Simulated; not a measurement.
# Valence spectra of 1T-SnS₂ trilayer from ultraviolet to X-rays

1T-SnS₂ trilayer, a = 3.639 Å in the plane. A PBEsol calculation by the program (a plane-wave cutoff of 420 eV and 12 × 12 × 1 k-points). Each shell's density of states is weighted with its atomic cross section and its angular factor (unpolarised light, analyser at 45°) and broadened (Gaussian of 0.35 eV, Lorentzian of 0.05 eV). Atoms further below the surface count less.

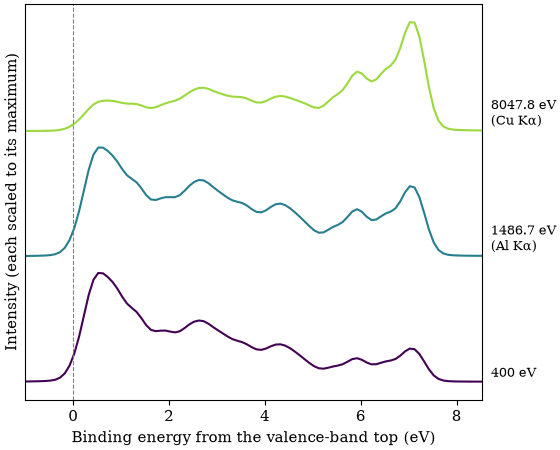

Shares of the plotted intensity:

| photon energy | S 3p (%) | Sn 5s (%) | Sn 5p (%) | S 3s (%) |
| --- | --- | --- | --- | --- |
| 400 eV | 82 | 5 | 4 | 7 |
| 1486.7 eV (Al Kα) | 59 | 13 | 12 | 13 |
| 8047.8 eV (Cu Kα) | 18 | 41 | 23 | 17 |

The strongest peak in the plot lies at 0.5 eV for 400 eV photons and at 7.0 eV for 8047.8 eV photons. Sn 5s gives 5 % of the plotted intensity at 400 eV and 41 % at 8047.8 eV. Other strong lines lie outside the plot: S 3s at 11.4 eV and Sn 4d at 20.9 eV. Measured levels of such inner shells lie deeper. Spin–orbit coupling, left out here, splits the Sn 4d line.

The levels are Kohn–Sham ones, so measured peaks can lie elsewhere, and satellites and background are missing. The run has no spin–orbit coupling, which matters for Sn.

Measured cost: 17 s on 4 threads of Arm Neoverse V2, shared host (SCF, states at listed k-points, fields at the nuclei and DOS, PBEsol, SnS2, 9 atoms, k-mesh 12×12×1, cutoff 420 eV).
